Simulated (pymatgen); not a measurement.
# X-ray and neutron powder patterns of VSeO₄

VSeO₄ in the monoclinic space group P2₁/c, with a = 3.908 Å, b = 9.828 Å, c = 8.058 Å and β = 99.0° (computed by DFT). The two patterns below are simulations from the same structure, for Co Kα₁ radiation (1.7890 Å) and neutrons of 1.225 Å (without magnetic scattering). The axis Q = 4π sin θ/λ doesn’t depend on the wavelength, so lines of the same planes stand at the same place.

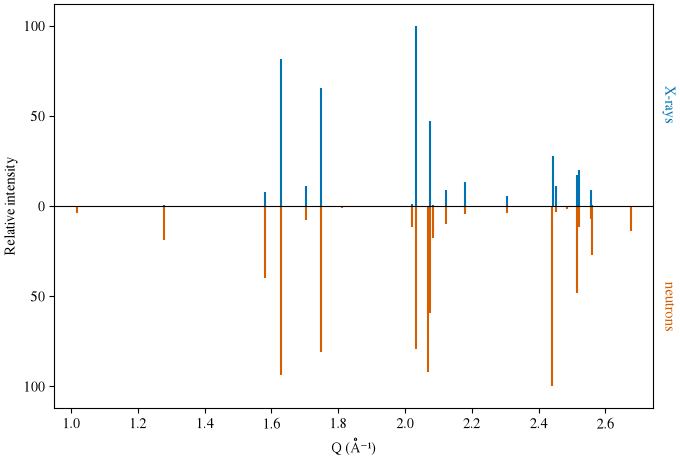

In the range that both cover, (022) (d = 3.092 Å) is the strongest line with X-rays and (102) (d = 2.575 Å) with neutrons. (002) goes from 8 % with X-rays to 40 % with neutrons. X-rays scatter from electrons, so Se with 34 of them outweighs O with 8, and the atoms' scattering falls off towards high Q. Neutrons scatter from nuclei, without such a fall-off, and with scattering lengths that have nothing to do with the number of electrons: 8.0 fm for Se, −0.4 fm for V and 5.8 fm for O. The negative sign of V means a phase opposite to that of the other nuclei. The X-ray pattern was computed with B factors of 0.4 to 0.7 Å², the neutron pattern with the atoms at rest. Both patterns are scaled to their strongest line in the range shown; lines under about 0.5 % are missing. Whether VSeO₄ takes this structure at room conditions isn't tested here.

Measured cost of the runs behind these results (pymatgen, VSeO4), all on 1 thread of Arm Neoverse N1, shared host:

| run | wall time |
| --- | --- |
| X-ray powder pattern | 2.1 s |
| neutron powder pattern | 2.1 s |
